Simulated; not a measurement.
**Geometry relaxation, with input and output: YF$_{3}$ (part 1 of 2)**

YF$_{3}$ (24 atoms in the cell), computed with DFT, r2SCAN, plane-wave PAW, default files, scalar-relativistic, no spin polarisation.

The structure derives from a Materials Project entry. It belongs to a series of runs on one base structure; here: functional r2SCAN, ions relaxed at fixed cell.

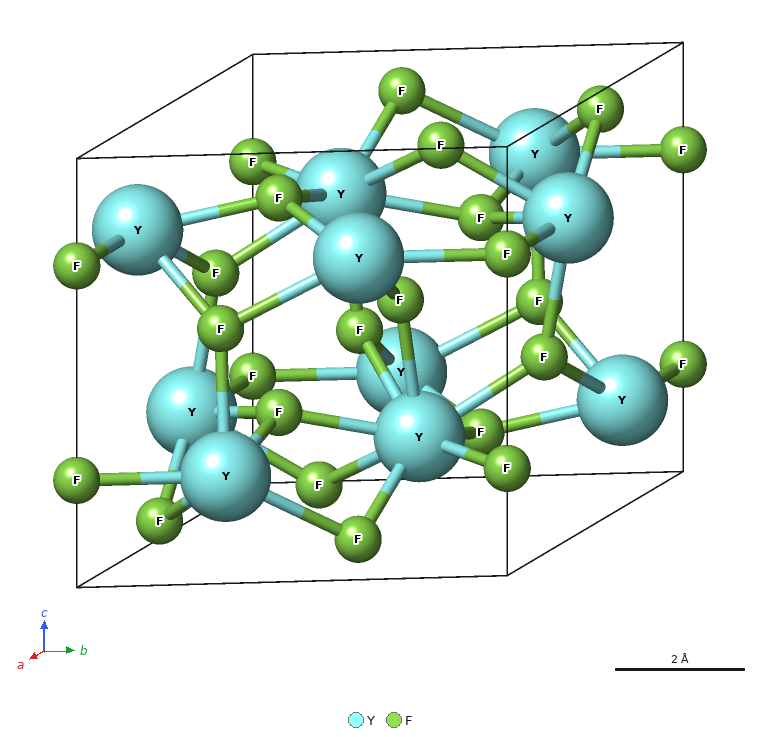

**Figure 1.** The input geometry (ball-and-stick view of the cell of the calculation, seen slightly off an axis).

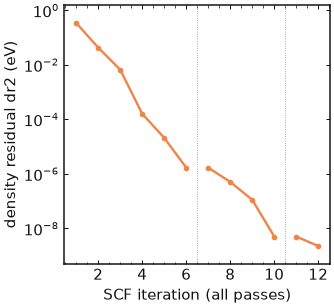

**Figure 2.** Convergence of the self-consistent field: density residual dr2 against the SCF iteration. Dotted lines part the SCF passes that the log prints in full.

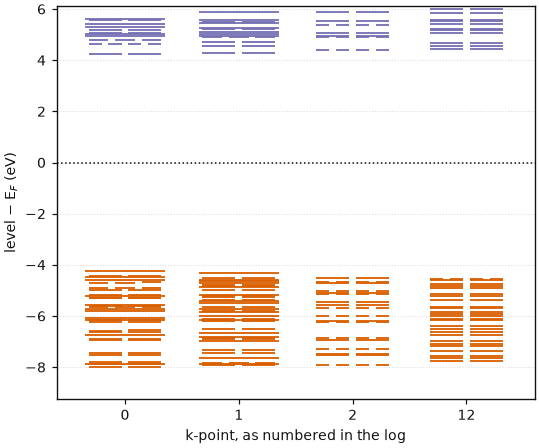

**Figure 3.** Kohn–Sham levels near the Fermi level (dotted) at the few k-points that the log prints; levels within 0.02 eV of each other stand side by side. Among these points the highest filled and lowest empty levels are 8.47 eV apart, which is the gap on the mesh.

The input and output of the run follow.

The input
```yaml
crystal:
  lattice:
    - [6.7593371738, 0.0, 0.0]
    - [-3.3796685869, 5.8537577053, 0.0]
    - [0.0, 0.0, 6.9443200904]
  atoms:
    - { symbol: "Y", position: [0.65451276, 0.0, 0.75] }
    - { symbol: "Y", position: [0.34548724, 0.34548724, 0.75] }
    - { symbol: "Y", position: [0.0, 0.65451276, 0.75] }
    - { symbol: "Y", position: [0.65451276, 0.65451276, 0.25] }
    - { symbol: "Y", position: [0.0, 0.34548724, 0.25] }
    - { symbol: "Y", position: [0.34548724, 0.0, 0.25] }
    - { symbol: F, position: [0.30687635, 0.93316007, 0.92111564] }
    - { symbol: F, position: [0.62628372, 0.69312365, 0.92111564] }
    - { symbol: F, position: [0.06683993, 0.37371628, 0.92111564] }
    - { symbol: F, position: [0.30687635, 0.37371628, 0.42111564] }
    - { symbol: F, position: [0.06683993, 0.69312365, 0.42111564] }
    - { symbol: F, position: [0.62628372, 0.93316007, 0.42111564] }
    - { symbol: F, position: [0.69312365, 0.06683993, 0.07888436] }
    - { symbol: F, position: [0.37371628, 0.30687635, 0.07888436] }
    - { symbol: F, position: [0.93316007, 0.62628372, 0.07888436] }
    - { symbol: F, position: [0.69312365, 0.62628372, 0.57888436] }
    - { symbol: F, position: [0.93316007, 0.30687635, 0.57888436] }
    - { symbol: F, position: [0.37371628, 0.06683993, 0.57888436] }
    - { symbol: F, position: [0.6666666667, 0.3333333333, 0.81798754] }
    - { symbol: F, position: [0.6666666667, 0.3333333333, 0.31798754] }
    - { symbol: F, position: [0.3333333333, 0.6666666667, 0.18201246] }
    - { symbol: F, position: [0.3333333333, 0.6666666667, 0.68201246] }
    - { symbol: F, position: [0.0, 0.0, 0.75] }
    - { symbol: F, position: [0.0, 0.0, 0.25] }
kpoints:
  mp_grid: { grid: [4, 4, 4] }
scf:
  occupations: { method: fermi_dirac, width: 0.01 }
hamiltonian:
  xc: r2scan
  pseudopotentials: { kind: paw }
output:
  forces: true
  stress: true
  populations: true
  efg: { contact_densities: true }
relax:
  f_tol: 0.02
  max_steps: 60
```

Run as:
```bash
dft run input.yaml --threads 4 --pin off --max-ram 8192MiB --backend cpu --events-out ev --progress --plain --runs-dir out
```

What the program printed
```
Warning: output.stress: scf.convergence.dr2_threshold = 1e-7 eV (the SCF's general default) is looser than the 2.4e-9 eV advised for a printed stress (1e-10 eV for each atom of the cell: 24). What an SCF threshold leaves in a stress goes as its square root, and in the free energy as the threshold itself, and one threshold admits the most on a small cell: of the crystals measured, under no hybrid functional and no lock of the moments, on runs that ended without the residual-converged pass, on stresses that held no estimate of that error, the worst erred by over 100 MPa in a component at 1e-7 eV an atom and by under 5 at 1e-10. Every solve of this run answers to scf.convergence.dr2_threshold, and the tensor of one is reported: a single SCF on the reported geometry and on this run's grids (its basis.xc_grid and basis.ecutrho_ratio typed), with scf.convergence.dr2_threshold at 2.4e-9 eV or tighter, prints it and tightens no other solve. Else set scf.convergence.dr2_threshold to 2.4e-9 eV or tighter. The threshold is an SCF's pass mark: one that does not reach it within its budget of iterations ends unconverged, or closes short of it on a stop that the run arms, and scf.convergence.dr2_threshold's page says what that costs each kind of run
Y: output.efg is read without spin–orbit coupling, which moves field gradients at and beside such atoms by some per cent and up to a factor of two; PAW files take it under magnetization.noncollinear and magnetization.spin_orbit
Engine: dft, aarch64-unknown-linux-gnu
Pseudopotentials: kind: paw
Pseudopotential: Y, paw, valence charge 11, recommended cutoff 500 eV (meta_gga), Y.paw
Pseudopotential: F, paw, valence charge 7, recommended cutoff 500 eV (meta_gga), F.paw
Functional definition: r2SCAN
  parameter k0 = 0.174
  parameter k1 = 0.065
  parameter a1 = 4.9479
  exchange = r2scan_x(k0 = k0, k1 = k1, a1 = a1)
  correlation = r2scan_c
Crystal: 24 atoms, lattice volume = 274.770 Å³
Basis set: ecut = 500 eV, 6961 PW (Γ), exchange–correlation on 200×200×216 points (64 copies of the dense FFT grid, shifted against one another)
Bands: 120, of which v1, the nominal top of the filled ones, is band 96 counted from 1 (95 counted from 0)
Symmetry: 12 space group operations
Space group: P-3c1 (ITA 165), of the structure as read, at distance tolerance 6.5e-5 Å
k-points: 13 of 64
Non-local potential: Y, projectors of the file, l = 0: 3, l = 1: 2, l = 2: 2, l = 3: 1
Non-local potential: F, projectors of the file, l = 0: 2, l = 1: 2, l = 2: 1
PAW form: soft (Blöchl's): semilocal exchange-correlation on the pseudo side does not see the compensation charge
PAW frozen core: Y, regenerated for the run's functional (the file was generated under x = pbe(κ = 0.804, μ = 0.2195149727645171), c = pbe(β = 0.06672455060314922))
PAW frozen core: F, regenerated for the run's functional (the file was generated under x = pbe(κ = 0.804, μ = 0.2195149727645171), c = pbe(β = 0.06672455060314922))
PAW one-centre angular grid: Y, 590 points (default); XC on 160 Gauss nodes
PAW one-centre angular grid: F, 302 points (default); XC on 160 Gauss nodes
Initial density: superposition of atomic densities (neutral atoms: chi_scale 0, normalization atom), corrected by the library's trained network
Initial wavefunctions: pseudopotential atomic-orbital guess
Functional: x = r2scan, c = r2scan; τ floored in thin density (d = 2e-4 eV/Å³)
SCF iter   1: F=—  HF=-37788.515121 eV  |F-HF|=—  |Δ(HF+E_count)|=         —  Δρ=1.10e-2  dr2=3.39e-1  dr2_τ=7.18e-1  ethr=1.77e-3  ⟨swp⟩=6.0  Hψ=5340  notcnv=0  defer=87
preconditioner: auto → Resta (q_TF=auto, 2.570 Å⁻¹)  ε∞=3.5  [insulator: Δε(μ)=8.813 eV  Ē_g=18.959 eV  σ=0.010 eV  W_gap=1.00  n_scr=70 (ndim 8)  ℏωp=30.1 eV  f_vac=0.026  D(μ)=0.00/eV (n_scr^D=0)  ε∞_Penn≈3.5]
SCF iter   2: F=—  HF=-37788.909256 eV  |F-HF|=—  |Δ(HF+E_count)|=   3.94e-1  Δρ=4.83e-3  dr2=4.22e-2  dr2_τ=7.32e-3  ethr=1.76e-4  ⟨swp⟩=2.0  Hψ=2908  notcnv=0  defer=236
SCF iter   3: F=—  HF=-37788.900350 eV  |F-HF|=—  |Δ(HF+E_count)|=   8.91e-3  Δρ=1.85e-3  dr2=6.53e-3  dr2_τ=8.15e-4  ethr=2.20e-5  ⟨swp⟩=3.2  Hψ=2244  notcnv=0  defer=236
SCF iter   4: F=—  HF=-37788.898823 eV  |F-HF|=—  |Δ(HF+E_count)|=   1.53e-3  Δρ=3.14e-4  dr2=1.58e-4  dr2_τ=2.53e-5  ethr=3.40e-6  ⟨swp⟩=2.8  Hψ=2624  notcnv=0  defer=236
SCF iter   5: F=—  HF=-37788.898871 eV  |F-HF|=—  |Δ(HF+E_count)|=   4.82e-5  Δρ=1.12e-4  dr2=2.07e-5  dr2_τ=2.75e-6  ethr=8.25e-8  ⟨swp⟩=2.0  Hψ=2346  notcnv=0  defer=236
SCF iter   6: F=-37788.898866 eV  HF=-37788.898867 eV  |F-HF|=2.69e-7  |Δ(HF+E_count)|=   4.57e-6  Δρ=2.87e-5  dr2=1.67e-6  dr2_τ=2.54e-7  ethr=5.21e-9  ⟨swp⟩=4.0  Hψ=4765  notcnv=0
SCF 1 converged in 6 iterations: F = -37788.898866 eV  dr2 = 1.67e-6
  greatest PAW one-centre occupation: 0.996 electrons in one spin orbital (limit 2), on the Y atom at site 4 (counted from 0), in its partial waves of l = 0
relax step   1: F+E_penalty+E_count = -37788.89886636 eV  Δ(F+E_penalty+E_count) = +0.000e0 eV  max|allowed force component| = 1.047e-2 eV/Å  Δτ_max = 0.0000 Å  (6 SCF iters, dr2 threshold 1.00e-5 eV, accepted)
Initial density: handed on by an earlier stage of this run
Initial wavefunctions: those handed on with the density
iter 1 solved again at ethr=8.73e-10 eV; its pass at ethr=3.10e-3 eV (dr2=1.68e-6 eV) is discarded
SCF iter   1: F=—  HF=-37788.898867 eV  |F-HF|=—  |Δ(HF+E_count)|=         —  Δρ=2.87e-5  dr2=1.68e-6  dr2_τ=2.54e-7  ethr=8.73e-10  ⟨swp⟩=1.0  Hψ=3692  notcnv=0  defer=236
preconditioner: auto → Resta (q_TF=auto, 2.570 Å⁻¹)  ε∞=3.6  [insulator: Δε(μ)=8.474 eV  Ē_g=18.719 eV  σ=0.010 eV  W_gap=1.00  n_scr=70 (ndim 8)  ℏωp=30.1 eV  f_vac=0.027  D(μ)=0.00/eV (n_scr^D=0)  ε∞_Penn≈3.6]
SCF iter   2: F=—  HF=-37788.898867 eV  |F-HF|=—  |Δ(HF+E_count)|=   5.55e-8  Δρ=1.27e-5  dr2=5.02e-7  dr2_τ=4.44e-8  ethr=8.72e-10  ⟨swp⟩=2.0  Hψ=2058  notcnv=0  defer=236
SCF iter   3: F=—  HF=-37788.898867 eV  |F-HF|=—  |Δ(HF+E_count)|=   1.45e-7  Δρ=6.09e-6  dr2=1.11e-7  dr2_τ=9.25e-9  ethr=2.61e-10  ⟨swp⟩=2.0  Hψ=2572  notcnv=0  defer=236
SCF iter   4: F=-37788.898867 eV  HF=-37788.898867 eV  |F-HF|=6.91e-10  |Δ(HF+E_count)|=   2.00e-8  Δρ=1.25e-6  dr2=4.99e-9  dr2_τ=2.59e-10  ethr=5.21e-11  ⟨swp⟩=3.6  Hψ=4155  notcnv=0
SCF 2 converged in 4 iterations: F = -37788.898867 eV  dr2 = 4.99e-9
  greatest PAW one-centre occupation: 0.996 electrons in one spin orbital (limit 2), on the Y atom at site 3 (counted from 0), in its partial waves of l = 0
relax step   2: F+E_penalty+E_count = -37788.89886685 eV  Δ(F+E_penalty+E_count) = -4.901e-7 eV  max|allowed force component| = 1.054e-2 eV/Å  Δτ_max = 0.0000 Å  (4 SCF iters, accepted)
NSCF: frozen V_eff on 13 k-points
the band table was solved once a step of the walk had ended and its energy, with any forces and stress, was formed, with the checks that follow a solve (7077 applications of the Hamiltonian). They found nothing against the state; the energy, forces and stress were not computed again (output.eigenvalues in the input reference)
iter 1 solved again at ethr=2.60e-12 eV; its pass at ethr=3.10e-3 eV (dr2=4.99e-9 eV) is discarded
SCF iter   1: F=—  HF=-37788.898867 eV  |F-HF|=—  |Δ(HF+E_count)|=         —  Δρ=1.25e-6  dr2=4.99e-9  dr2_τ=2.59e-10  ethr=2.60e-12  ⟨swp⟩=1.0  Hψ=4304  notcnv=0
preconditioner: auto → Resta (q_TF=auto, 2.570 Å⁻¹)  ε∞=3.6  [insulator: Δε(μ)=8.474 eV  Ē_g=18.718 eV  σ=0.010 eV  W_gap=1.00  n_scr=70 (ndim 8)  ℏωp=30.1 eV  f_vac=0.027  D(μ)=0.00/eV (n_scr^D=0)  ε∞_Penn≈3.6]
SCF iter   2: F=-37788.898867 eV  HF=-37788.898867 eV  |F-HF|=3.57e-10  |Δ(HF+E_count)|=  5.89e-10  Δρ=7.55e-7  dr2=2.24e-9  dr2_τ=8.11e-11  ethr=2.60e-12  ⟨swp⟩=2.1  Hψ=2861  notcnv=0
SCF 3 converged in 2 iterations: F = -37788.898867 eV  dr2 = 2.24e-9
NSCF: frozen V_eff on 13 k-points
the band table was solved once a step of the walk had ended and its energy, with any forces and stress, was formed, with the checks that follow a solve (5450 applications of the Hamiltonian). They found nothing against the state; the energy, forces and stress were not computed again (output.eigenvalues in the input reference)
SCF converged after 2 iterations
Free energy (F): -37788.898867 eV
Harris-Foulkes:  -37788.898867 eV  (|F-HF|=3.57e-10)
Internal energy: -37788.898867 eV  (E = F + TS)
E sigma→0 (E₀):  -37788.898867 eV
Fermi energy:    10.101077 eV
--- Per-component energies (eV) ---
  E_band       = -1013.220040
  E_kinetic    = 5588.964279
  E_local      = -11841.963100  (includes V_loc(G=0)·N_el)
  E_nonlocal   = 1603.718321
  E_hartree    = 4202.168901
  E_xc         = -2453.000761
  E_vxc        = -3444.761857  (∫ρ·V_xc dr)
  E_paw        = -20705.045564  (= ΣΔE_a)
  E_vpaw       = -1547.286111  (= ΣTr[D̂ρ^β])
  E_aug_tail   = 0.018689  (compensation charges beyond the density's cutoff)
  E_vtau       = 223.750824  (kinetic-family band-sum trace: ∫τ·v_τ [+ j·A + Jᵃ·Aᵃ] dr)
  E_ewald      = -14182.270865
  E_core_change = -1.488768  (= ΣΔE_core)
  E_smearing   = -0.000000  (= −TS)
  E_closure    = -0.000000  (closes the sum)
  Σ components = -37788.898867   (vs F -37788.898867, Δ=0.00e0)
--- Forces (eV/Å), atoms counted from 1 ---
  atom   1  Y     -0.00759561     0.00000000     0.00000000
  atom   2  Y      0.00379781     0.00657799    -0.00000000
  atom   3  Y      0.00379781    -0.00657799     0.00000000
  atom   4  Y     -0.00379781    -0.00657799     0.00000000
  atom   5  Y     -0.00379781     0.00657799    -0.00000000
  atom   6  Y      0.00759561     0.00000000     0.00000000
  atom   7  F      0.00342791    -0.00803376    -0.00459132
  atom   8  F     -0.00867139     0.00104822    -0.00459132
  atom   9  F      0.00524348     0.00698554    -0.00459132
  atom  10  F     -0.00524348     0.00698554    -0.00459132
  atom  11  F      0.00867139     0.00104822    -0.00459132
  atom  12  F     -0.00342791    -0.00803376    -0.00459132
  atom  13  F     -0.00342791     0.00803376     0.00459132
  atom  14  F      0.00867139    -0.00104822     0.00459132
  atom  15  F     -0.00524348    -0.00698554     0.00459132
  atom  16  F      0.00524348    -0.00698554     0.00459132
  atom  17  F     -0.00867139    -0.00104822     0.00459132
  atom  18  F      0.00342791     0.00803376     0.00459132
  atom  19  F      0.00000000     0.00000000    -0.01054407
  atom  20  F     -0.00000000     0.00000000    -0.01054407
  atom  21  F     -0.00000000    -0.00000000     0.01054407
  atom  22  F      0.00000000    -0.00000000     0.01054407
  atom  23  F      0.00000000     0.00000000     0.00000000
  atom  24  F     -0.00000000     0.00000000     0.00000000
  max |Σ_I F_I| component: 4.23e-18 eV/Å
--- Stress (GPa, compression-positive) ---
        0.318462       0.000000       0.000000
       -0.000000       0.318462       0.000000
       -0.000000       0.000000       0.345541
  P = ⅓ Tr σ = 0.3275 GPa (3.275 kbar)
```

The run behind this (24 atoms in its input) took 46 s of wall time on 4 threads of Arm Neoverse V2, with a peak memory of 2 GiB. The host was shared with other jobs. The program was a development build.
